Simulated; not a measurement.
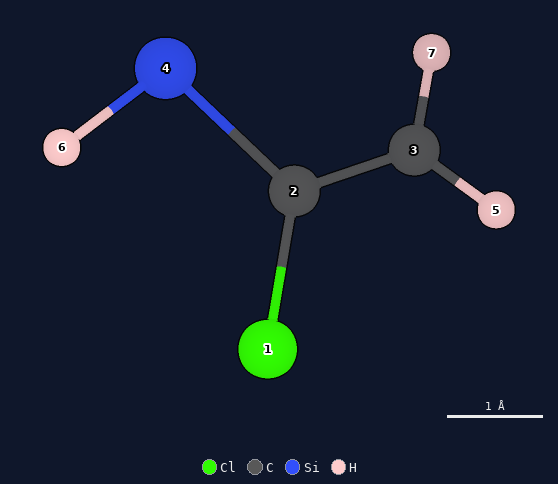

The structure as given in the input (ball-and-stick view, seen at a tilt; atoms are numbered from 1 in the order of the input). Bond lengths as drawn: C–C 1.34 Å, C–Cl 1.74 Å, C–H 1.09 Å, C–Si 1.88 Å and H–Si 1.52 Å.

Single-point calculation of C$_{2}$H$_{3}$ClSi

- system: C$_{2}$H$_{3}$ClSi
- method: RKS PBE0-D4/def2-TZVPP

The geometry comes from this level: PBE0-D4/def2-TZVP.

The input:
```yaml
crystal:
  periodic: [false, false, false]
  atoms:
    - {symbol: Cl, position_ang: [-1.504311, -1.100337, 1.437037]}
    - {symbol: C, position_ang: [-0.254118, -0.514144, 0.377548]}
    - {symbol: C, position_ang: [0.923145, -1.151436, 0.357067]}
    - {symbol: Si, position_ang: [-0.395252, 1.036436, -0.681009]}
    - {symbol: H, position_ang: [1.154423, -1.993604, 1.002281]}
    - {symbol: H, position_ang: [-1.630198, 1.581320, 0.022157]}
    - {symbol: H, position_ang: [1.693181, -0.815803, -0.330402]}
basis:
  gaussian: {orbitals: def2-TZVPP}
hamiltonian: {xc: pbe0, dispersion: d4}
output: {orbitals: {seedname: orbitals}}
```

Machine: 2 threads of Arm Neoverse N1, 77 GiB of memory available, shared host.

Run as:
```bash
dft run in.yaml --threads 2 --pin off --events-out ev --progress --plain --max-ram 4352MiB
```

The program's output:
```
Functional definition: PBE0
  name "PBE0"
  cite "Adamo & Barone, J. Chem. Phys. 110, 6158 (1999) doi:10.1063/1.478522"
  cite "Perdew, Burke & Ernzerhof, Phys. Rev. Lett. 77, 3865 (1996) doi:10.1103/PhysRevLett.77.3865"
  parent pbe
  parameter a = 0.25
  parameter kappa = 0.804
  parameter beta = 0.06672455060314922
  exchange = (1 - a)*pbe_x(kappa = kappa, mu = beta*pi^2/3) + a*exact_x
  correlation = pbe_c(beta = beta)
1153 factors; their error is unknown
mean field evaluation 1: about -22505.6583 eV, gradient 5.0e1 eV
mean field evaluation 2: about -22491.0617 eV, gradient 8.3e1 eV
mean field evaluation 4: about -22511.8528 eV, gradient 4.6e0 eV
mean field evaluation 8: about -22511.9025 eV, gradient 1.3e-1 eV
mean field evaluation 16: about -22511.9522 eV, gradient 1.8e-4 eV
mean field -22511.95222426 eV, -827.2989850921 hartree, gradient 4.4e-5 eV, S^2 0.000000; 0 other end points of the search recorded, 0 dependent functions left out
reference -22511.95225187 eV, -827.2989861071 hartree; 23, 23 occupied and 165, 165 virtual orbitals, 1153 factors
Total energy: -22512.10821161 eV, -827.3047175217 hartree
```

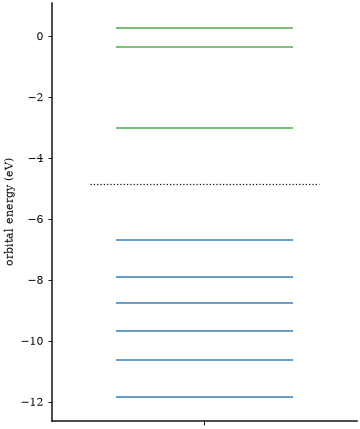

Orbital energies near the frontier; the dotted line parts filled from empty levels, and levels within 0.02 eV of each other stand side by side. Highest filled −6.70 eV, lowest empty −3.03 eV, 3.67 eV apart.

Key numbers:

- outcome: converged
- total energy: −22512.1082 eV
- mean-field energy: −22511.9523 eV
- dispersion energy: −0.1560 eV
- SCF solution under orbital rotations: stable
- HOMO: −6.70 eV
- LUMO: −3.03 eV
- wall time: 5.5 s (CPU time 10 s)
- peak memory: 0.37 GiB
